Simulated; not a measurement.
# The vacancy V_Al in AlH3 (R-3c) at charge −2

How does the lattice of AlH3 (R-3c) respond to V_Al at charge −2, and which states lie at the filling edge? The model is a cell of 64 host atoms with 1 Al taken out.

Method: plane-wave PAW DFT, PBEsol; relaxation and single points of a defect supercell at fixed charge in a uniform background.

## (1) Starting point

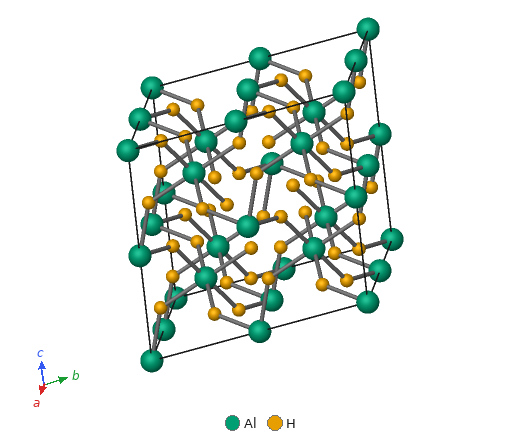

The starting structure, seen slightly off an axis (aluminium teal, hydrogen orange). Bonds to atoms that aren't drawn are left out. Some periodic images of atoms are drawn too.

The cell holds 63 atoms: 15 Al and 48 H. Cell: a = 9.317 Å, b = 9.317 Å, c = 9.317 Å, α = 55.6°, β = 55.6°, γ = 55.6°. It derives from AlH3 (space group R-3c). Nearest the centre at fractional (0.500, 0.500, 0.500): H23 at 1.72 Å, H28 at 1.72 Å, H38 at 1.72 Å, H13 at 1.72 Å, H56 at 1.72 Å, H43 at 1.72 Å, H39 at 3.09 Å, H21 at 3.09 Å. The cell carries charge −2.

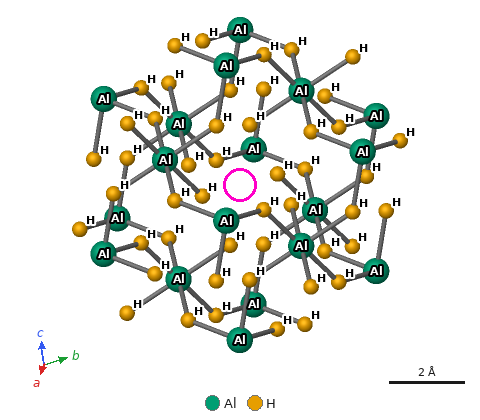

The atoms within 5 Å of the centre. A ring marks the centre wherever it is empty.

Coordinates:

```xyz
63
Lattice="4.3455 2.5088 7.8505 -4.3455 2.5088 7.8505 0.0000 -5.0177 7.8505" Properties=species:S:1:pos:R:3 pbc="T T T"
Al    0.0000    0.0000    5.8878
Al    0.0000    0.0000    0.0000
H    -0.7552    1.2008    4.9065
H     1.4175    0.0536    4.9065
H     0.6623    1.2544    6.8691
H    -1.4175   -0.0536    6.8691
H     0.7552   -1.2008    6.8691
H    -0.6623   -1.2544    4.9065
Al    0.0000   -2.5088    9.8131
Al    0.0000   -2.5088    3.9252
H    -0.7552   -1.3081    8.8318
H     1.4175   -2.4552    8.8318
H     0.6623   -1.2544   10.7944
H    -1.4175   -2.5625   10.7944
H     0.7552   -3.7096   10.7944
H    -0.6623   -3.7633    8.8318
Al   -2.1727    1.2544    9.8131
Al   -2.1727    1.2544    3.9252
H    -2.9279    2.4552    8.8318
H    -0.7552    1.3081    8.8318
H    -1.5104    2.5088   10.7944
H    -3.5902    1.2008   10.7944
H    -1.4175    0.0536   10.7944
H    -2.8350    0.0000    8.8318
Al   -2.1727   -1.2544   13.7383
Al   -2.1727   -1.2544    7.8505
H    -2.9279   -0.0536   12.7570
H    -0.7552   -1.2008   12.7570
H    -1.5104    0.0000   14.7196
H    -3.5902   -1.3081   14.7196
H    -1.4175   -2.4552   14.7196
H    -2.8350   -2.5088   12.7570
Al    2.1727    1.2544    9.8131
Al    2.1727    1.2544    3.9252
H     1.4175    2.4552    8.8318
H     3.5902    1.3081    8.8318
H     2.8350    2.5088   10.7944
H     0.7552    1.2008   10.7944
H     2.9279    0.0536   10.7944
H     1.5104    0.0000    8.8318
Al    2.1727   -1.2544   13.7383
Al    2.1727   -1.2544    7.8505
H     1.4175   -0.0536   12.7570
H     3.5902   -1.2008   12.7570
H     2.8350    0.0000   14.7196
H     0.7552   -1.3081   14.7196
H     2.9279   -2.4552   14.7196
H     1.5104   -2.5088   12.7570
Al    0.0000    2.5088   13.7383
Al    0.0000    2.5088    7.8505
H    -0.7552    3.7096   12.7570
H     1.4175    2.5625   12.7570
H     0.6623    3.7633   14.7196
H    -1.4175    2.4552   14.7196
H     0.7552    1.3081   14.7196
H    -0.6623    1.2544   12.7570
Al    0.0000    0.0000   17.6635
H    -0.7552    1.2008   16.6822
H     1.4175    0.0536   16.6822
H     0.6623    1.2544   18.6448
H    -1.4175   -0.0536   18.6448
H     0.7552   -1.2008   18.6448
H    -0.6623   -1.2544   16.6822
```

Screening for the image-charge correction: ε∞ = (4.97, 4.97, 5.17), ε0 = (11.61, 11.61, 14.44), computed on the host (DFPT, PBEsol).

The cell's shortest repeat is 8.7 Å.

The total moment is held at 1 μB.

## (2) Relaxing the atoms, PBEsol

Each atom starts 0.05 Å or so off its site in a random direction: a symmetric start keeps its symmetry, and would miss off-centre moves and Jahn–Teller distortions. Forces are taken at the zone centre alone. The cell holds 2 electrons more than the neutral one, with a uniform background that keeps it neutral on the whole. The electron count is odd, so at least one spin is unpaired; this run locks the moment at 1 μB.

A first try with fixed occupations did not converge (100 cycles in all, 57 s). This run has a Fermi–Dirac width of 0.01 eV.

The input, qm2_M1.relax_smeared/input.yaml:

```yaml
crystal:
  lattice:
    - [2.17272665, 1.25442433, 3.92522727]
    - [-2.17272665, 1.25442433, 3.92522727]
    - [0.0, -2.50884862, 3.92522728]
  atoms:
    - { symbol: Al, position: [0.5, 0.5, 0.5] }
    - { symbol: Al, position: [0.0, 0.0, 0.0] }
    - { symbol: H, position: [0.40241194, 0.75, 0.09758806] }
    - { symbol: H, position: [0.75, 0.09758806, 0.40241194] }
    - { symbol: H, position: [0.90241194, 0.59758806, 0.25] }
    - { symbol: H, position: [0.25, 0.90241194, 0.59758806] }
    - { symbol: H, position: [0.59758806, 0.25, 0.90241194] }
    - { symbol: H, position: [0.09758806, 0.40241194, 0.75] }
  supercell: [2, 2, 2]
  defects: [{ vacancy: 57 }]
total_charge: -2
basis:
  ecutwfc: 420
  xc_grid: 2
hamiltonian:
  xc: pbesol
kpoints:
  mp_grid: { grid: [1, 1, 1] }
magnetization:
  spin_polarized: true
  initial_magnetization: 1
  spin_locking: { lock_magnetization: hard }
scf:
  occupations: { method: fermi_dirac, width: 0.01 }
  max_iter: 100
output:
  forces: true
  charged_corrections:
    epsilon: [4.97, 4.97, 5.17]
    static_epsilon: [11.61, 11.61, 14.44]
relax:
  f_tol: 0.01
  max_steps: 80
  random_displacement: { amplitude: 0.05, seed: 2640 }
checkpoint:
  write: "../qm2_M1.relax_smeared.run"
  compress: false
  write_wavefunctions: true
  write_every: 100000
```

Command:

```console
dft run input.yaml --threads 2 --pin off --max-ram 3768MiB --backend cpu --events-out ev --progress --plain --runs-dir out
```

Numbers of over 12 decimals in the logs are rounded to 6 here.

The log of the run:

```text
[... repeated set-up lines and file paths are left out, and long positions are rounded to six places ...]
Engine: dft, aarch64-unknown-linux-gnu
Pseudopotentials: kind: paw
Pseudopotential: Al, paw, valence charge 3, recommended cutoff 420 eV (normal), Al.paw
Pseudopotential: H, paw, valence charge 1, recommended cutoff 420 eV (normal), H.paw
Functional definition: PBEsol
  exchange = pbesol_x
  correlation = pbesol_c
Crystal: 63 atoms, lattice volume = 513.518 Å³
Basis set: ecut = 420 eV, 10017 PW (Γ), exchange–correlation on 128×128×128 points (8 copies of the dense FFT grid, shifted against one another)
Bands: 111, of which v1, the nominal top of the filled ones, is band 48 counted from 1 (47 counted from 0)
Symmetry: 1 space group operations
k-points: 1
Non-local potential: Al, projectors of the file, l = 0: 2, l = 1: 2, l = 2: 1
Non-local potential: H, projectors of the file, l = 0: 2, l = 1: 1
PAW form: soft (Blöchl's): semilocal exchange-correlation on the pseudo side does not see the compensation charge
PAW frozen core: Al, regenerated for the run's functional, and the local potential with it (the file was generated under x = pbe(κ = 0.804, μ = 0.219515), c = pbe(β = 0.066725))
PAW one-centre angular grid: Al, 110 points (default); XC on 64 Gauss nodes
PAW one-centre angular grid: H, 110 points (default); XC on 64 Gauss nodes
Initial density: superposition of atomic densities (chi_scale 0.1, normalization cell, long waves kept (reshape's long-wave potential 0.05 eV rms))
Starting moments: Σ|m| = 1 μB on 63 of 63 sites
Initial wavefunctions: pseudopotential atomic-orbital guess
Functional: x = pbesol(κ = 0.804, μ = 0.123457), c = pbesol(β = 0.046)
SCF iter   1: F=—  HF=-8614.823854 eV  |F-HF|=—  |Δ(HF+E_count)|=         —  Δρ=4.17e-2 (↑4.17e-2 ↓4.14e-2)  dr2=2.71e1  dr2_m=7.45e-2  M=1.000 μB ∫|m|=1.023 μB  β_m=0.30  ethr=3.10e-3  ⟨swp⟩=6.5  Hψ=1076  notcnv=0  defer=83
preconditioner: auto → Resta (q_TF=auto, 2.059 Å⁻¹)  ε∞=2.9  [insulator: Δε(μ)=0.214 eV  Ē_g=11.591 eV  σ=0.010 eV  W_gap=1.00  n_scr=70 (ndim 8)  ℏωp=16.0 eV  f_vac=0.000  D(μ)=0.00/eV (n_scr^D=0)  ε∞_Penn≈2.9]
spin=Collinear: Resta preconditioning applied to the charge; magnetization (m = ρ↑ − ρ↓) channel mixes plain (no charge-response kernel on spin).
SCF iter   2: F=—  HF=-8610.169622 eV  |F-HF|=—  |Δ(HF+E_count)|=    4.65e0  Δρ=2.86e-2 (↑2.86e-2 ↓2.84e-2)  dr2=1.29e1  dr2_m=3.87e-2  M=1.000 μB ∫|m|=1.028 μB  β_m=0.63  ethr=3.10e-3  ⟨swp⟩=3.0  Hψ=353  notcnv=0  defer=104
SCF iter   3: F=—  HF=-8605.831035 eV  |F-HF|=—  |Δ(HF+E_count)|=    4.34e0  Δρ=8.76e-3 (↑2.18e-3 ↓8.76e-3)  dr2=9.72e-1  dr2_m=7.60e-2  M=1.000 μB ∫|m|=1.079 μB  β_m=0.68  ethr=3.10e-3  ⟨swp⟩=2.0  Hψ=220  notcnv=0  defer=104
SCF iter   4: F=—  HF=-8605.796730 eV  |F-HF|=—  |Δ(HF+E_count)|=   3.43e-2  Δρ=4.77e-3 (↑1.45e-3 ↓4.77e-3)  dr2=3.21e-1  dr2_m=2.05e-2  M=1.000 μB ∫|m|=1.071 μB  β_m=0.60  ethr=1.02e-3  ⟨swp⟩=1.0  Hψ=256  notcnv=0  defer=112
SCF iter   5: F=—  HF=-8605.773606 eV  |F-HF|=—  |Δ(HF+E_count)|=   2.31e-2  Δρ=2.77e-3 (↑8.56e-4 ↓2.77e-3)  dr2=1.13e-1  dr2_m=6.99e-3  M=1.000 μB ∫|m|=1.067 μB  β_m=0.52  ethr=3.38e-4  ⟨swp⟩=2.0  Hψ=121  notcnv=0  defer=112
SCF iter   6: F=—  HF=-8605.770980 eV  |F-HF|=—  |Δ(HF+E_count)|=   2.63e-3  Δρ=1.81e-3 (↑3.85e-4 ↓1.81e-3)  dr2=4.11e-2  dr2_m=3.45e-3  M=1.000 μB ∫|m|=1.069 μB  β_m=0.76  ethr=1.19e-4  ⟨swp⟩=2.0  Hψ=115  notcnv=0  defer=112
SCF iter   7: F=—  HF=-8605.773731 eV  |F-HF|=—  |Δ(HF+E_count)|=   2.75e-3  Δρ=3.09e-3 (↑1.66e-4 ↓3.09e-3)  dr2=1.17e-1  dr2_m=1.05e-2  M=1.000 μB ∫|m|=1.060 μB  β_m=0.45  ethr=4.33e-5  ⟨swp⟩=2.0  Hψ=152  notcnv=0  defer=112  recentre
SCF iter   8: F=—  HF=-8605.768888 eV  |F-HF|=—  |Δ(HF+E_count)|=   4.84e-3  Δρ=5.68e-4 (↑1.26e-4 ↓5.68e-4)  dr2=4.14e-3  dr2_m=3.83e-4  M=1.000 μB ∫|m|=1.062 μB  β_m=0.50  ethr=4.33e-5  ⟨swp⟩=1.5  Hψ=113  notcnv=0  defer=112
SCF iter   9: F=—  HF=-8605.768921 eV  |F-HF|=—  |Δ(HF+E_count)|=   3.33e-5  Δρ=1.03e-4 (↑5.51e-5 ↓1.03e-4)  dr2=1.56e-4  dr2_m=1.03e-5  M=1.000 μB ∫|m|=1.062 μB  β_m=0.52  ethr=4.35e-6  ⟨swp⟩=1.0  Hψ=183  notcnv=0  defer=112
SCF iter  10: F=—  HF=-8605.769104 eV  |F-HF|=—  |Δ(HF+E_count)|=   1.83e-4  Δρ=7.52e-5 (↑2.34e-5 ↓7.52e-5)  dr2=7.32e-5  dr2_m=6.26e-6  M=1.000 μB ∫|m|=1.062 μB  β_m=0.66  ethr=1.64e-7  ⟨swp⟩=1.5  Hψ=167  notcnv=0  defer=112
SCF iter  11: F=—  HF=-8605.769106 eV  |F-HF|=—  |Δ(HF+E_count)|=   2.29e-6  Δρ=1.21e-5 (↑5.44e-6 ↓1.21e-5)  dr2=1.92e-6  dr2_m=1.96e-7  M=1.000 μB ∫|m|=1.062 μB  β_m=0.67  ethr=2.63e-9  ⟨swp⟩=3.0  Hψ=473  notcnv=0
SCF iter  12: F=—  HF=-8605.769107 eV  |F-HF|=—  |Δ(HF+E_count)|=   1.64e-7  Δρ=4.53e-6 (↑1.41e-6 ↓4.53e-6)  dr2=2.65e-7  dr2_m=2.78e-8  M=1.000 μB ∫|m|=1.062 μB  β_m=0.66  ethr=2.02e-9  ⟨swp⟩=3.0  Hψ=359  notcnv=0
SCF iter  13: F=-8605.769107 eV  HF=-8605.769107 eV  |F-HF|=1.75e-8  |Δ(HF+E_count)|=   5.51e-9  Δρ=1.72e-6 (↑5.98e-7 ↓1.72e-6)  dr2=3.29e-8  dr2_m=4.09e-9  M=1.000 μB ∫|m|=1.063 μB  ethr=2.79e-10  ⟨swp⟩=2.0  Hψ=325  notcnv=0
SCF 1 converged in 13 iterations: F = -8605.769107 eV  dr2 = 3.29e-8
  greatest PAW one-centre occupation: 0.399 electrons in one spin orbital (limit 2), on the Al atom at site 48 (counted from 0), in its partial waves of l = 0
relax step   1: F+E_penalty+E_count = -8605.76910654 eV  Δ(F+E_penalty+E_count) = +0.000e0 eV  max|allowed force component| = 1.849e0 eV/Å  Δτ_max = 0.0000 Å  (13 SCF iters, dr2 threshold 2.50e-6 eV, accepted)
[... the SCF cycles and remarks between the steps are left out from here to the last step ...]
relax step   2: F+E_penalty+E_count = -8606.92713939 eV  Δ(F+E_penalty+E_count) = -1.158e0 eV  max|allowed force component| = 4.975e-1 eV/Å  Δτ_max = 0.1943 Å  (7 SCF iters, dr2 threshold 1.00e-4 eV, accepted)
relax step   3: F+E_penalty+E_count = -8607.05858094 eV  Δ(F+E_penalty+E_count) = -1.314e-1 eV  max|allowed force component| = 1.624e-1 eV/Å  Δτ_max = 0.1042 Å  (7 SCF iters, dr2 threshold 1.55e-5 eV, accepted)
relax step   4: F+E_penalty+E_count = -8607.08018993 eV  Δ(F+E_penalty+E_count) = -2.161e-2 eV  max|allowed force component| = 9.172e-2 eV/Å  Δτ_max = 0.0480 Å  (7 SCF iters, dr2 threshold 1.91e-6 eV, accepted)
relax step   5: F+E_penalty+E_count = -8607.08596267 eV  Δ(F+E_penalty+E_count) = -5.773e-3 eV  max|allowed force component| = 2.965e-2 eV/Å  Δτ_max = 0.0358 Å  (7 SCF iters, dr2 threshold 8.96e-7 eV, accepted)
relax step   6: F+E_penalty+E_count = -8607.08692701 eV  Δ(F+E_penalty+E_count) = -9.643e-4 eV  max|allowed force component| = 2.513e-2 eV/Å  Δτ_max = 0.0139 Å  (7 SCF iters, accepted)
[...]
relax step  25: F+E_penalty+E_count = -8608.55889127 eV  Δ(F+E_penalty+E_count) = -2.384e-3 eV  max|allowed force component| = 3.774e-2 eV/Å  Δτ_max = 0.0577 Å  (6 SCF iters, accepted)
relax step  26: F+E_penalty+E_count = -8608.56017982 eV  Δ(F+E_penalty+E_count) = -1.289e-3 eV  max|allowed force component| = 1.661e-1 eV/Å  Δτ_max = 0.1012 Å  (6 SCF iters, accepted)
relax step  27: F+E_penalty+E_count = -8608.52205947 eV  Δ(F+E_penalty+E_count) = +3.812e-2 eV  max|allowed force component| = 1.938e-1 eV/Å  Δτ_max = 0.2000 Å  (5 SCF iters, dr2 threshold 2.76e-5 eV, rejected (line search))
relax step  28: F+E_penalty+E_count = -8608.56184622 eV  Δ(F+E_penalty+E_count) = -1.666e-3 eV  max|allowed force component| = 4.671e-2 eV/Å  Δτ_max = 0.0382 Å  (7 SCF iters, accepted)
relax step  29: F+E_penalty+E_count = -8608.53654481 eV  Δ(F+E_penalty+E_count) = +2.530e-2 eV  max|allowed force component| = 1.870e-1 eV/Å  Δτ_max = 0.0991 Å  (6 SCF iters, dr2 threshold 1.73e-7 eV, rejected (line search))
SCF iter   1: F=—  HF=-8608.570405 eV  |F-HF|=—  |Δ(HF+E_count)|=         —  Δρ=1.58e-3 (↑1.51e-3 ↓1.58e-3)  dr2=3.39e-2  dr2_m=2.27e-5  M=1.000 μB ∫|m|=1.127 μB  β_m=0.30  ethr=3.45e-4  ⟨swp⟩=5.0  Hψ=634  notcnv=0  defer=102
SCF iter   2: F=—  HF=-8608.565975 eV  |F-HF|=—  |Δ(HF+E_count)|=   4.43e-3  Δρ=1.12e-3 (↑1.06e-3 ↓1.12e-3)  dr2=1.66e-2  dr2_m=1.22e-5  M=1.000 μB ∫|m|=1.128 μB  β_m=0.65  ethr=3.57e-5  ⟨swp⟩=1.0  Hψ=256  notcnv=0  defer=112
SCF iter   3: F=—  HF=-8608.562119 eV  |F-HF|=—  |Δ(HF+E_count)|=   3.86e-3  Δρ=6.44e-5 (↑6.44e-5 ↓6.40e-5)  dr2=7.57e-5  dr2_m=3.29e-7  M=1.000 μB ∫|m|=1.128 μB  β_m=0.76  ethr=1.75e-5  ⟨swp⟩=2.0  Hψ=218  notcnv=0  defer=112
SCF iter   4: F=—  HF=-8608.562290 eV  |F-HF|=—  |Δ(HF+E_count)|=   1.70e-4  Δρ=1.45e-5 (↑1.45e-5 ↓1.42e-5)  dr2=5.02e-6  dr2_m=3.11e-8  M=1.000 μB ∫|m|=1.128 μB  β_m=0.83  ethr=7.96e-8  ⟨swp⟩=2.0  Hψ=203  notcnv=0  defer=112
SCF iter   5: F=—  HF=-8608.562292 eV  |F-HF|=—  |Δ(HF+E_count)|=   2.40e-6  Δρ=3.59e-6 (↑3.59e-6 ↓3.51e-6)  dr2=3.64e-7  dr2_m=1.76e-9  M=1.000 μB ∫|m|=1.128 μB  β_m=0.89  ethr=5.28e-9  ⟨swp⟩=2.0  Hψ=203  notcnv=0  defer=112
iter 6 did not close the SCF: its close was put off for a magnetic moment that had not settled (scf_convergence_deferred on its scf_iter line)
SCF iter   6: F=-8608.562292 eV  HF=-8608.562292 eV  |F-HF|=1.65e-8  |Δ(HF+E_count)|=   2.73e-7  Δρ=8.42e-7 (↑8.42e-7 ↓8.18e-7)  dr2=2.48e-8  dr2_m=1.03e-10  M=1.000 μB ∫|m|=1.128 μB  β_m=0.94  ethr=1.05e-10  ⟨swp⟩=4.0  Hψ=442  notcnv=0
SCF iter   7: F=-8608.562292 eV  HF=-8608.562292 eV  |F-HF|=8.86e-10  |Δ(HF+E_count)|=   2.35e-8  Δρ=1.63e-7 (↑1.63e-7 ↓1.62e-7)  dr2=8.67e-10  dr2_m=1.78e-12  M=1.000 μB ∫|m|=1.128 μB  ethr=2.61e-11  ⟨swp⟩=1.0  Hψ=435  notcnv=0
SCF 30 converged in 7 iterations: F = -8608.562292 eV  dr2 = 8.67e-10
relax step  30: F+E_penalty+E_count = -8608.56229222 eV  Δ(F+E_penalty+E_count) = -4.460e-4 eV  max|allowed force component| = 6.957e-3 eV/Å  Δτ_max = 0.0251 Å  (7 SCF iters, accepted)
NSCF: frozen V_eff on 1 k-points
the band table was solved once a step of the walk had ended and its energy, with any forces and stress, was formed, with the checks that follow a solve (1426 applications of the Hamiltonian). They found nothing against the state; [...]
SCF converged after 7 iterations
Stability checked in part: among states of this total moment the steps that led to this state did not find it unstable. No probe was made; neither looks for a lower state of another moment (fixed_total_moment; see scf.lower_state_search)
Magnetization: 1.0000 μB (48.0000 up, 47.0000 down)
Absolute magnetization: 1.1279 μB (∫|ρ↑−ρ↓|, with the PAW one-centre terms)
Spin contamination: 0.0007 ħ² per cell (⟨S²⟩ above its minimum at these occupations)
Per-site moments (μB) at R_I (Å): [(0.012576, 0.709977), (0.022786, 0.700426), (0.00163672, 0.709977), [... 60 left out ...]
Free energy (F): -8608.562292 eV
Harris-Foulkes:  -8608.562292 eV  (|F-HF|=8.86e-10)
Internal energy: -8608.562292 eV  (E = F + TS)
E sigma→0 (E₀):  -8608.562292 eV
Fermi energy:    3.637372 (↑ 4.148353, ↓ 2.613201) eV
--- Per-component energies (eV) ---
  E_band       = -182.933620
  E_kinetic    = 1037.317290
  E_local      = -707.242611  (includes V_loc(G=0)·N_el)
  E_nonlocal   = 222.384420
  E_hartree    = 183.197160
  E_xc         = -1035.002256
  E_vxc        = -1016.386126  (∫ρ·V_xc dr)
  E_paw        = -6845.693246  (= ΣΔE_a)
  E_vpaw       = -85.340820  (= ΣTr[D̂ρ^β])
  E_aug_tail   = -0.060025  (compensation charges beyond the density's cutoff)
  E_ewald      = -1463.750110
  E_core_change = 0.287085  (= ΣΔE_core)
  E_smearing   = -0.000000  (= −TS)
  E_closure    = -0.000000  (closes the sum)
  E_deformation_potential = -20.341475  (in the stress; not in F)
  Σ components = -8608.562292   (vs F -8608.562292, Δ=0.00e0)
--- Forces (eV/Å), atoms counted from 1 ---
  atom   1  Al     0.00031492     0.00000113    -0.00022659
  atom   2  Al     0.00132297    -0.00267594     0.00334519
  [... 10 atoms left out ...]
  atom  13  H     -0.00094959    -0.00227463    -0.00167084
  atom  14  H     -0.00023802     0.00005960     0.00047066
  [... 6 atoms left out ...]
  atom  21  H      0.00006656     0.00011519    -0.00033524
  [... 1 atom left out ...]
  atom  23  H      0.00070118     0.00024984     0.00042874
  [... 3 atoms left out ...]
  atom  27  H      0.00012105    -0.00060578     0.00035672
  atom  28  H      0.00172043     0.00166822    -0.00046604
  [... 9 atoms left out ...]
  atom  38  H     -0.00129485     0.00544846     0.00472734
  atom  39  H      0.00001336     0.00035720    -0.00072967
  [... 3 atoms left out ...]
  atom  43  H     -0.00695701    -0.00035304    -0.00560437
  [... 12 atoms left out ...]
  atom  56  H     -0.00071570     0.00023205     0.00003316
  [... 7 atoms left out ...]
  max |Σ_I F_I| component: 1.19e-5 eV/Å
--- Charged-cell corrections in eV (Makov–Payne, q = -2.000 e, ε = [11.610, 11.610, 14.440]) ---
  F (periodic)     = -8608.562292  (uncorrected; the corrections below are reported, never added to it)
  E_corr1          = +0.831933  (monopole, q²α_M/2ε̄L, of the cell on which ε is isotropic)
  F Makov-Payne    = -8607.730359  (F + E_corr1; no measured alignment; for a localised charge, not one spread in a band: unchecked)
  no potential alignment in this run, which stands beside a crystal: run the host's input off dft write-host-input, and read the two finished runs by dft place-levels (neither reads a slab, a wire or a sheet, whose cell leaves a vacuum)
--- Band table (eV) ---
  k-point 0 ↑: bands = ["-7.8726", "-6.0120", "-5.7237", "-5.6098", [... 103 left out ...] "12.6691", "12.7706", "12.9070", "13.1706"]
  k-point 0 ↓: bands = ["-7.8242", "-5.9651", "-5.6771", "-5.5638", [... 103 left out ...] "12.7003", "12.8092", "12.9567", "13.2334"]
--- Relaxed structure (30 steps of the walk, 27 accepted, 0 SCFs on fresh bases) ---
  F+E_penalty+E_count = -8608.56229222 eV   max|allowed force component| = 6.957e-3 eV/Å
  atoms:
    - { symbol: Al, position: [0.246895, 0.254437, 0.246094] }
    - { symbol: Al, position: [0.027229, -0.015895, -0.016423] }
    [... 10 atoms left out ...]
    - { symbol: H, position: [0.461295, 0.292399, 0.621544] }
    - { symbol: H, position: [0.109743, 0.448918, 0.803167] }
    [... 6 atoms left out ...]
    - { symbol: H, position: [0.453915, 0.797817, 0.121057] }
    [... 1 atom left out ...]
    - { symbol: H, position: [0.276117, 0.636180, 0.460603] }
    [... 3 atoms left out ...]
    - { symbol: H, position: [0.201184, 0.883916, 0.541237] }
    - { symbol: H, position: [0.368068, 0.533732, 0.718650] }
    [... 9 atoms left out ...]
    - { symbol: H, position: [0.636212, 0.355017, 0.568848] }
    - { symbol: H, position: [0.796391, 0.134043, 0.444260] }
    [... 3 atoms left out ...]
    - { symbol: H, position: [0.707157, 0.402971, 0.526010] }
    [... 12 atoms left out ...]
    - { symbol: H, position: [0.544877, 0.723121, 0.359298] }
    [... 7 atoms left out ...]
```

Wall time 2.7 min (2 threads of Arm Neoverse V1, shared host); peak memory 0.71 GiB; 5.3 min of CPU time.

(Part 1 of 2 ends here.)

[Logs are printed without paths, hosts, clocks, repeated set-up lines and the standing remarks that a program may print on its own settings, such as how far it seeks lower states.]

[Hosts, paths, dates, database ids (printed as entryN), source tags and the programs' standing remarks are cut or masked in the printed files.]

[A defect's name tells the site on which it was built; relaxed atoms can leave that site.]

[For some hosts the program warned that the k-mesh of the response run may be too coarse for force constants and the static dielectric constant; such warnings are not shown here.]
